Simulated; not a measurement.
# Charge state 0 of Be_Al-H in AlP (F-43m)

One charge state (0) of a complex in AlP (F-43m), run in a cell of 64 host atoms with 1 Be put on a site of the host and 1 H added.

Method: plane-wave PAW DFT, PBE; relaxation and single points of a defect supercell.

### Step 1. The structure

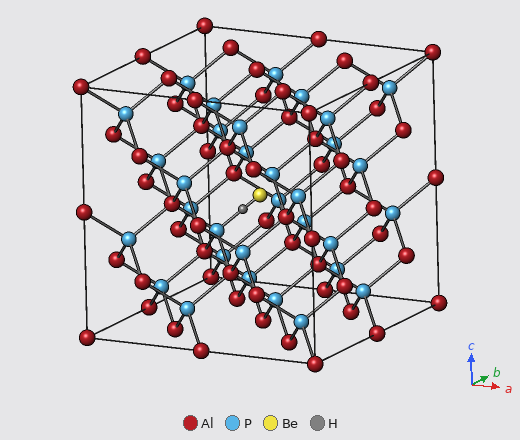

The starting structure, seen slightly off an axis (aluminium red, phosphorus blue, beryllium yellow, hydrogen grey). Bonds to atoms that aren't drawn are left out. Some periodic images of atoms are drawn too.

The cell holds 65 atoms: 31 Al, 32 P, 1 Be and 1 H. Its edges and angles: a = 11.014 Å, b = 11.014 Å, c = 11.014 Å, α = 90.0°, β = 90.0°, γ = 90.0°. It derives from AlP (space group F-43m). Nearest the centre at fractional (0.500, 0.500, 0.500): Be57 at 0.00 Å, H65 at 0.94 Å, P46 at 2.38 Å, P8 at 2.38 Å, P53 at 2.38 Å, P31 at 2.38 Å, Al19 at 3.89 Å, Al27 at 3.89 Å.

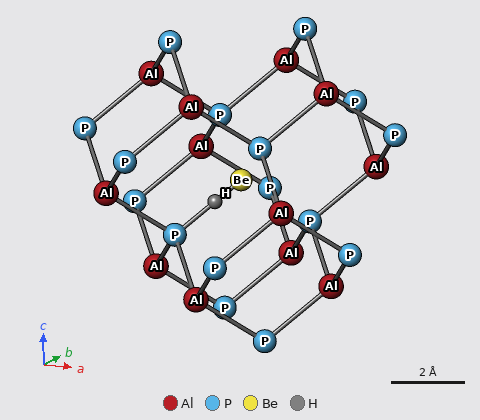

The atoms within 5 Å of the centre.

Known beforehand: the electronic dielectric constant, 8.12, and the static one, 10.38, from a response run on this crystal (DFPT, PBE) at that run's own cell.

The cell's shortest repeat is 11.0 Å.

### Step 2. Relaxation, PBE

Each atom starts 0.05 Å or so off its site in a random direction: a symmetric start keeps its symmetry, and would miss off-centre moves and Jahn–Teller distortions. Forces are taken at the zone centre alone.

File q0.relax_smeared/input.yaml:

```yaml
crystal:
  lattice:
    - [11.01445076, 0.0, 0.0]
    - [0.0, 0.0, -11.01445076]
    - [0.0, 11.01445076, 0.0]
  atoms:
    - { symbol: Al, position: [0.0, 0.0, 0.0] }
    - { symbol: Al, position: [0.0, 0.25, 0.25] }
    - { symbol: Al, position: [0.25, 0.0, 0.25] }
    - { symbol: Al, position: [0.25, 0.25, 0.0] }
    - { symbol: P, position: [0.125, 0.125, 0.375] }
    - { symbol: P, position: [0.125, 0.375, 0.125] }
    - { symbol: P, position: [0.375, 0.125, 0.125] }
    - { symbol: P, position: [0.375, 0.375, 0.375] }
    - { symbol: Al, position: [0.0, 0.0, 0.5] }
    - { symbol: Al, position: [0.0, 0.25, 0.75] }
    - { symbol: Al, position: [0.25, 0.0, 0.75] }
    - { symbol: Al, position: [0.25, 0.25, 0.5] }
    - { symbol: P, position: [0.125, 0.125, 0.875] }
    - { symbol: P, position: [0.125, 0.375, 0.625] }
    - { symbol: P, position: [0.375, 0.125, 0.625] }
    - { symbol: P, position: [0.375, 0.375, 0.875] }
    - { symbol: Al, position: [0.0, 0.5, 0.0] }
    - { symbol: Al, position: [0.0, 0.75, 0.25] }
    - { symbol: Al, position: [0.25, 0.5, 0.25] }
    - { symbol: Al, position: [0.25, 0.75, 0.0] }
    - { symbol: P, position: [0.125, 0.625, 0.375] }
    - { symbol: P, position: [0.125, 0.875, 0.125] }
    - { symbol: P, position: [0.375, 0.625, 0.125] }
    - { symbol: P, position: [0.375, 0.875, 0.375] }
    - { symbol: Al, position: [0.0, 0.5, 0.5] }
    - { symbol: Al, position: [0.0, 0.75, 0.75] }
    - { symbol: Al, position: [0.25, 0.5, 0.75] }
    - { symbol: Al, position: [0.25, 0.75, 0.5] }
    - { symbol: P, position: [0.125, 0.625, 0.875] }
    - { symbol: P, position: [0.125, 0.875, 0.625] }
    - { symbol: P, position: [0.375, 0.625, 0.625] }
    - { symbol: P, position: [0.375, 0.875, 0.875] }
    - { symbol: Al, position: [0.5, 0.0, 0.0] }
    - { symbol: Al, position: [0.5, 0.25, 0.25] }
    - { symbol: Al, position: [0.75, 0.0, 0.25] }
    - { symbol: Al, position: [0.75, 0.25, 0.0] }
    - { symbol: P, position: [0.625, 0.125, 0.375] }
    - { symbol: P, position: [0.625, 0.375, 0.125] }
    - { symbol: P, position: [0.875, 0.125, 0.125] }
    - { symbol: P, position: [0.875, 0.375, 0.375] }
    - { symbol: Al, position: [0.5, 0.0, 0.5] }
    - { symbol: Al, position: [0.5, 0.25, 0.75] }
    - { symbol: Al, position: [0.75, 0.0, 0.75] }
    - { symbol: Al, position: [0.75, 0.25, 0.5] }
    - { symbol: P, position: [0.625, 0.125, 0.875] }
    - { symbol: P, position: [0.625, 0.375, 0.625] }
    - { symbol: P, position: [0.875, 0.125, 0.625] }
    - { symbol: P, position: [0.875, 0.375, 0.875] }
    - { symbol: Al, position: [0.5, 0.5, 0.0] }
    - { symbol: Al, position: [0.5, 0.75, 0.25] }
    - { symbol: Al, position: [0.75, 0.5, 0.25] }
    - { symbol: Al, position: [0.75, 0.75, 0.0] }
    - { symbol: P, position: [0.625, 0.625, 0.375] }
    - { symbol: P, position: [0.625, 0.875, 0.125] }
    - { symbol: P, position: [0.875, 0.625, 0.125] }
    - { symbol: P, position: [0.875, 0.875, 0.375] }
    - { symbol: Be, position: [0.5, 0.5, 0.5] }
    - { symbol: Al, position: [0.5, 0.75, 0.75] }
    - { symbol: Al, position: [0.75, 0.5, 0.75] }
    - { symbol: Al, position: [0.75, 0.75, 0.5] }
    - { symbol: P, position: [0.625, 0.625, 0.875] }
    - { symbol: P, position: [0.625, 0.875, 0.625] }
    - { symbol: P, position: [0.875, 0.625, 0.625] }
    - { symbol: P, position: [0.875, 0.875, 0.875] }
    - { symbol: H, position: [0.450467, 0.450467, 0.450467] }
  host:
    repeats: [2, 2, 2]
    atoms:
      - { symbol: Al, position: [0.0, 0.0, 0.0] }
      - { symbol: Al, position: [0.0, 0.5, 0.5] }
      # ... 6 more atoms of the perfect host
basis:
  ecutwfc: 420
  xc_grid: 2
hamiltonian:
  xc: pbe
kpoints:
  mp_grid: { grid: [1, 1, 1] }
scf:
  occupations: { method: fermi_dirac, width: 0.01 }
  max_iter: 60
output:
  forces: true
  charged_corrections:
    epsilon: 8.12
    static_epsilon: 10.38
    defect_position: [0.5, 0.5, 0.5]
relax:
  f_tol: 0.01
  max_steps: 80
  random_displacement: { amplitude: 0.05, seed: 8076 }
checkpoint:
  write: "../q0.relax_smeared.run"
  compress: false
  write_wavefunctions: true
  write_every: 100000
```

The run is started by

```console
dft run input.yaml --threads 4 --pin off --max-ram 7536MiB --backend cpu --events-out ev --progress --plain --runs-dir out
```

Numbers of over 12 decimals in the logs are rounded to 6 here.

The program printed:

```text
[... repeated set-up lines and file paths are left out, and long positions are rounded to six places ...]
Engine: dft, aarch64-unknown-linux-gnu
Pseudopotentials: kind: paw
Pseudopotential: Al, paw, valence charge 3, recommended cutoff 420 eV (normal), Al.paw
Pseudopotential: P, paw, valence charge 5, recommended cutoff 420 eV (normal), P.paw
Pseudopotential: Be, paw, valence charge 2, recommended cutoff 420 eV (normal), Be.paw
Pseudopotential: H, paw, valence charge 1, recommended cutoff 420 eV (normal), H.paw
Functional definition: PBE
  parameter kappa = 0.804
  parameter beta = 0.066725
  exchange = pbe_x(kappa = kappa, mu = beta*pi^2/3)
  correlation = pbe_c(beta = beta)
Crystal: 65 atoms, lattice volume = 1336.253 Å³
Basis set: ecut = 420 eV, 26001 PW (Γ), exchange–correlation on 150×150×150 points (8 copies of the dense FFT grid, shifted against one another)
Bands: 193, of which v1, the nominal top of the filled ones, is band 128 counted from 1 (127 counted from 0)
Symmetry: 1 space group operations
k-points: 1
Non-local potential: Al, projectors of the file, l = 0: 2, l = 1: 2, l = 2: 1
Non-local potential: P, projectors of the file, l = 0: 2, l = 1: 2, l = 2: 2
Non-local potential: Be, projectors of the file, l = 0: 2, l = 1: 2, l = 2: 1
Non-local potential: H, projectors of the file, l = 0: 2, l = 1: 1
PAW form: soft (Blöchl's): semilocal exchange-correlation on the pseudo side does not see the compensation charge
PAW one-centre angular grid: Al, 110 points (default); XC on 64 Gauss nodes
PAW one-centre angular grid: P, 110 points (default); XC on 64 Gauss nodes
PAW one-centre angular grid: Be, 110 points (default); XC on 64 Gauss nodes
PAW one-centre angular grid: H, 110 points (default); XC on 64 Gauss nodes
Initial density: superposition of atomic densities (neutral atoms: chi_scale 0, normalization atom), corrected by the library's trained network
Initial wavefunctions: pseudopotential atomic-orbital guess
Functional: x = pbe(κ = 0.804, μ = 0.219515), c = pbe(β = 0.066725)
SCF iter   1: F=—  HF=-40983.068038 eV  |F-HF|=—  |Δ(HF+E_count)|=         —  Δρ=4.05e-3  dr2=8.70e-1  ethr=1.77e-3  ⟨swp⟩=8.0  Hψ=1053  notcnv=0  defer=48
preconditioner: auto → Resta (q_TF=auto, 2.071 Å⁻¹)  ε∞=4.7  [insulator: Δε(μ)=1.403 eV  Ē_g=8.463 eV  σ=0.010 eV  W_gap=1.00  n_scr=202 (ndim 8)  ℏωp=16.3 eV  f_vac=0.000  D(μ)=0.00/eV (n_scr^D=0)  ε∞_Penn≈4.7]
SCF iter   2: F=—  HF=-40982.864849 eV  |F-HF|=—  |Δ(HF+E_count)|=   2.03e-1  Δρ=2.13e-3  dr2=1.43e-1  ethr=3.40e-4  ⟨swp⟩=3.0  Hψ=358  notcnv=0  defer=61
SCF iter   3: F=—  HF=-40982.820745 eV  |F-HF|=—  |Δ(HF+E_count)|=   4.41e-2  Δρ=6.67e-4  dr2=8.89e-3  ethr=5.59e-5  ⟨swp⟩=4.0  Hψ=272  notcnv=0  defer=61
SCF iter   4: F=—  HF=-40982.819015 eV  |F-HF|=—  |Δ(HF+E_count)|=   1.73e-3  Δρ=1.35e-4  dr2=4.42e-4  ethr=3.47e-6  ⟨swp⟩=3.0  Hψ=358  notcnv=0  defer=61
SCF iter   5: F=—  HF=-40982.818524 eV  |F-HF|=—  |Δ(HF+E_count)|=   4.91e-4  Δρ=4.90e-5  dr2=4.71e-5  ethr=1.72e-7  ⟨swp⟩=2.0  Hψ=260  notcnv=0  defer=61
SCF iter   6: F=—  HF=-40982.818536 eV  |F-HF|=—  |Δ(HF+E_count)|=   1.24e-5  Δρ=1.02e-5  dr2=2.62e-6  ethr=1.84e-8  ⟨swp⟩=2.0  Hψ=260  notcnv=0  defer=61
SCF iter   7: F=-40982.818538 eV  HF=-40982.818538 eV  |F-HF|=2.63e-8  |Δ(HF+E_count)|=   1.49e-6  Δρ=3.28e-6  dr2=2.94e-7  ethr=9.77e-10  ⟨swp⟩=5.0  Hψ=581  notcnv=0
SCF 1 converged in 7 iterations: F = -40982.818538 eV  dr2 = 2.94e-7
  greatest PAW one-centre occupation: 0.785 electrons in one spin orbital (limit 2), on the P atom at site 7 (counted from 0), in its partial waves of l = 0
relax step   1: F+E_penalty+E_count = -40982.81853769 eV  Δ(F+E_penalty+E_count) = +0.000e0 eV  max|allowed force component| = 1.321e1 eV/Å  Δτ_max = 0.0000 Å  (7 SCF iters, dr2 threshold 2.50e-6 eV, accepted)
[... the SCF cycles and remarks between the steps are left out from here to the last step ...]
relax step   2: F+E_penalty+E_count = -40987.33092817 eV  Δ(F+E_penalty+E_count) = -4.512e0 eV  max|allowed force component| = 4.334e0 eV/Å  Δτ_max = 0.1947 Å  (6 SCF iters, dr2 threshold 1.00e-4 eV, accepted)
relax step   3: F+E_penalty+E_count = -40988.36812564 eV  Δ(F+E_penalty+E_count) = -1.037e0 eV  max|allowed force component| = 1.868e0 eV/Å  Δτ_max = 0.1142 Å  (4 SCF iters, dr2 threshold 1.00e-4 eV, accepted)
relax step   4: F+E_penalty+E_count = -40988.87575218 eV  Δ(F+E_penalty+E_count) = -5.076e-1 eV  max|allowed force component| = 5.741e-1 eV/Å  Δτ_max = 0.1978 Å  (4 SCF iters, dr2 threshold 1.00e-4 eV, accepted)
relax step   5: F+E_penalty+E_count = -40988.95129331 eV  Δ(F+E_penalty+E_count) = -7.554e-2 eV  max|allowed force component| = 2.261e-1 eV/Å  Δτ_max = 0.1154 Å  (4 SCF iters, dr2 threshold 3.11e-5 eV, accepted)
relax step   6: F+E_penalty+E_count = -40988.97900225 eV  Δ(F+E_penalty+E_count) = -2.771e-2 eV  max|allowed force component| = 7.595e-2 eV/Å  Δτ_max = 0.1094 Å  (5 SCF iters, dr2 threshold 4.83e-6 eV, accepted)
relax step   7: F+E_penalty+E_count = -40988.98022642 eV  Δ(F+E_penalty+E_count) = -1.224e-3 eV  max|allowed force component| = 4.707e-2 eV/Å  Δτ_max = 0.0505 Å  (5 SCF iters, dr2 threshold 6.51e-7 eV, accepted)
relax step   8: F+E_penalty+E_count = -40988.98152273 eV  Δ(F+E_penalty+E_count) = -1.296e-3 eV  max|allowed force component| = 2.880e-3 eV/Å  Δτ_max = 0.0177 Å  (5 SCF iters, dr2 threshold 2.50e-7 eV, accepted)
iter 1 solved again at ethr=3.68e-11 eV; its pass at ethr=3.10e-3 eV (dr2=9.42e-8 eV) is discarded
SCF iter   1: F=—  HF=-40988.981265 eV  |F-HF|=—  |Δ(HF+E_count)|=         —  Δρ=2.30e-6  dr2=1.05e-7  ethr=3.68e-11  ⟨swp⟩=3.0  Hψ=707  notcnv=0  defer=61
SCF iter   2: F=—  HF=-40988.981523 eV  |F-HF|=—  |Δ(HF+E_count)|=   2.58e-4  Δρ=1.28e-6  dr2=3.59e-8  ethr=3.68e-11  ⟨swp⟩=3.0  Hψ=747  notcnv=0
SCF iter   3: F=-40988.981523 eV  HF=-40988.981523 eV  |F-HF|=6.00e-9  |Δ(HF+E_count)|=   1.13e-8  Δρ=7.72e-7  dr2=1.41e-8  ethr=1.40e-11  ⟨swp⟩=2.0  Hψ=458  notcnv=0
SCF 9 converged in 3 iterations: F = -40988.981523 eV  dr2 = 1.41e-8
relax step   9: F+E_penalty+E_count = -40988.98152274 eV  Δ(F+E_penalty+E_count) = -1.504e-8 eV  max|allowed force component| = 2.876e-3 eV/Å  Δτ_max = 0.0000 Å  (3 SCF iters, accepted)
NSCF: frozen V_eff on 1 k-points
the band table was solved once a step of the walk had ended and its energy, with any forces and stress, was formed, with the checks that follow a solve (1186 applications of the Hamiltonian). They found nothing against the state; [...]
SCF converged after 3 iterations
Free energy (F): -40988.981523 eV
Harris-Foulkes:  -40988.981523 eV  (|F-HF|=6.00e-9)
Internal energy: -40988.981523 eV  (E = F + TS)
E sigma→0 (E₀):  -40988.981523 eV
Fermi energy:    5.530990 eV
--- Per-component energies (eV) ---
  E_band       = 101.866144
  E_kinetic    = 3001.853381
  E_local      = -2739.626457  (includes V_loc(G=0)·N_el)
  E_nonlocal   = 1415.836305
  E_hartree    = 830.030462
  E_xc         = -3231.476885
  E_vxc        = -2876.472614  (∫ρ·V_xc dr)
  E_paw        = -32771.313914  (= ΣΔE_a)
  E_vpaw       = -359.784072  (= ΣTr[D̂ρ^β])
  E_aug_tail   = -0.001210  (compensation charges beyond the density's cutoff)
  E_ewald      = -7494.283205
  E_smearing   = -0.000000  (= −TS)
  E_closure    = 0.000000  (closes the sum)
  Σ components = -40988.981523   (vs F -40988.981523, Δ=0.00e0)
--- Forces (eV/Å), atoms counted from 1 ---
  atom   1  Al     0.00036136    -0.00000050     0.00025033
  atom   2  Al    -0.00051086     0.00030436     0.00013060
  [... 5 atoms left out ...]
  atom   8  P     -0.00038277    -0.00084042     0.00029996
  [... 10 atoms left out ...]
  atom  19  Al     0.00120454     0.00124715    -0.00187253
  [... 7 atoms left out ...]
  atom  27  Al    -0.00030927    -0.00058600    -0.00024131
  [... 3 atoms left out ...]
  atom  31  P     -0.00287569     0.00177522    -0.00126448
  [... 10 atoms left out ...]
  atom  42  Al    -0.00018014    -0.00074862     0.00040209
  [... 1 atom left out ...]
  atom  44  Al    -0.00105092    -0.00025734     0.00017773
  [... 1 atom left out ...]
  atom  46  P      0.00167202     0.00170471     0.00272558
  [... 6 atoms left out ...]
  atom  53  P      0.00170667    -0.00275044    -0.00108645
  [... 3 atoms left out ...]
  atom  57  Be    -0.00218061    -0.00157250     0.00155836
  [... 7 atoms left out ...]
  atom  65  H      0.00197402     0.00117949    -0.00036362
  max |Σ_I F_I| component: 2.94e-6 eV/Å
--- Band table (eV) ---
  k-point 0: bands = ["-6.6128", "-6.0562", "-5.7195", "-5.7194", [... 185 left out ...] "10.7242", "10.7243", "10.7468", "10.7783"]
--- Relaxed structure (9 steps of the walk, 9 accepted, 0 SCFs on fresh bases) ---
  F+E_penalty+E_count = -40988.98152274 eV   max|allowed force component| = 2.876e-3 eV/Å
  atoms:
    - { symbol: Al, position: [-8.43860514629223e-5, -4.932492308342866e-6, -0.000457] }
    - { symbol: Al, position: [-0.001597, 0.249811, 0.249359] }
    [... 5 atoms left out ...]
    - { symbol: P, position: [0.357791, 0.357955, 0.357478] }
    [... 10 atoms left out ...]
    - { symbol: Al, position: [0.243605, 0.502983, 0.243242] }
    [... 7 atoms left out ...]
    - { symbol: Al, position: [0.255028, 0.501520, 0.748221] }
    [... 3 atoms left out ...]
    - { symbol: P, position: [0.383235, 0.621094, 0.620635] }
    [... 10 atoms left out ...]
    - { symbol: Al, position: [0.501442, 0.255074, 0.748218] }
    [... 1 atom left out ...]
    - { symbol: Al, position: [0.748626, 0.255071, 0.501075] }
    [... 1 atom left out ...]
    - { symbol: P, position: [0.621015, 0.383267, 0.620625] }
    [... 6 atoms left out ...]
    - { symbol: P, position: [0.621018, 0.621089, 0.382826] }
    [... 3 atoms left out ...]
    - { symbol: Be, position: [0.531088, 0.531123, 0.530677] }
    [... 7 atoms left out ...]
    - { symbol: H, position: [0.432278, 0.432874, 0.432226] }
```

Wall time 41 s (4 threads of Arm Neoverse V2, shared host); peak memory 1.2 GiB.

Step by step:

```csv
step,energy less that of the first step (eV),largest force component (eV/Å)
1,0.0000,13.2105
2,-4.5124,4.3345
3,-5.5496,1.8675
4,-6.0572,0.5741
5,-6.1328,0.2261
6,-6.1605,0.0760
7,-6.1617,0.0471
8,-6.1630,0.0029
9,-6.1630,0.0029
```

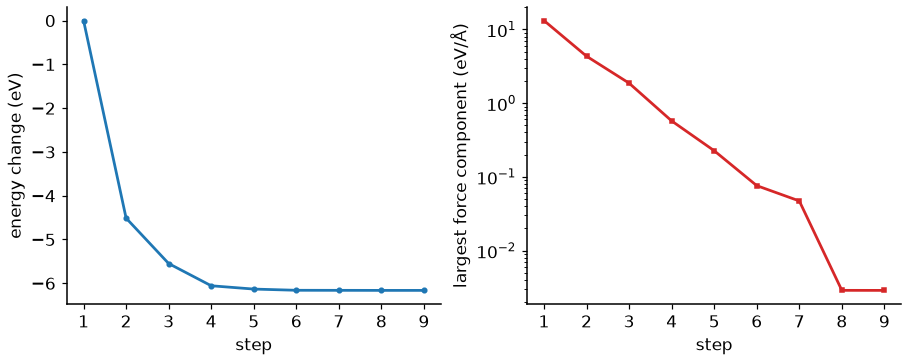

Energy and largest force along the relaxation.

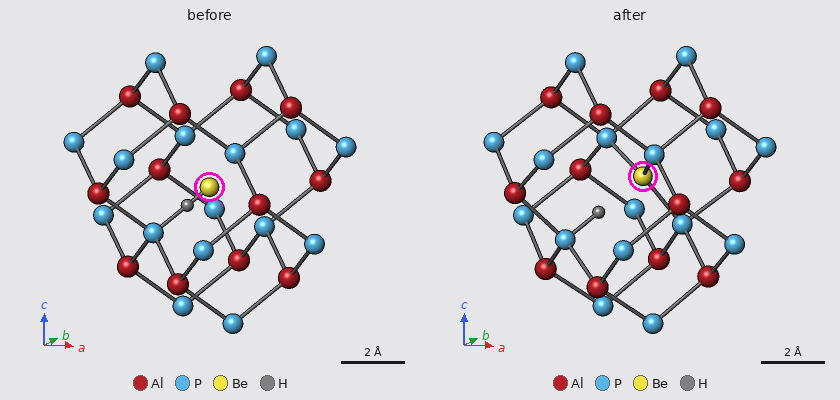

Before and after: the atoms that start within 5 Å of the centre. Be57, which moves most, is ringed if it is among them.

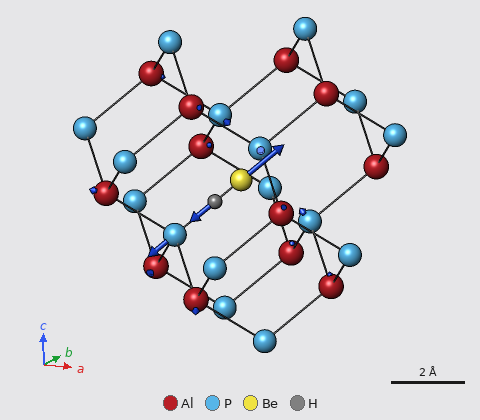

Displacements in the relaxation from the typed sites near the centre, exaggerated, the mean shift taken out; the longest in the cell stands for 0.59 Å.

The atoms that moved most (Å, from the sites as typed, ahead of the random displacement, the mean shift of all atoms taken out):

```
atom      dx      dy      dz  length
Be57   0.343   0.342  -0.342   0.593
 H65  -0.200  -0.197   0.194   0.341
  P8  -0.189  -0.189   0.188   0.327
 P31   0.091  -0.044   0.044   0.110
 P53  -0.044   0.091   0.044   0.110
 P46  -0.044  -0.044  -0.090   0.110
Al19  -0.070  -0.070  -0.032   0.104
Al12  -0.070   0.032   0.070   0.104
```

The largest force component ends at 0.0029 eV/Å, within the tolerance of 0.01 eV/Å. The energy fell by 6.16 eV, counted from the randomly displaced start.

Neighbours of the ideal centre at the end:

| atom | distance (Å) |
| --- | --- |
| Be57 | 0.591 |
| H65 | 1.289 |
| P46 | 2.279 |
| P31 | 2.280 |
| P53 | 2.285 |
| P8 | 2.714 |
| Al42 | 3.841 |
| Al27 | 3.841 |
| Al44 | 3.844 |
| Al28 | 3.845 |
| Al51 | 3.847 |
| Al50 | 3.848 |
| Al59 | 3.885 |
| Al58 | 3.886 |
| Al60 | 3.888 |

Neighbours of the added atoms: H65: P8 1.43, Be57 1.88, P31 2.98 Å.

(Part 1 of 2 ends here.)

[Logs are printed without paths, hosts, clocks, repeated set-up lines and the standing remarks that a program may print on its own settings, such as how far it seeks lower states.]

[Hosts, paths, dates, database ids (printed as entryN), source tags and the programs' standing remarks are cut or masked in the printed files.]

[A defect's name tells the site on which it was built; relaxed atoms can leave that site.]

[For some hosts the program warned that the k-mesh of the response run may be too coarse for force constants and the static dielectric constant; such warnings are not shown here.]
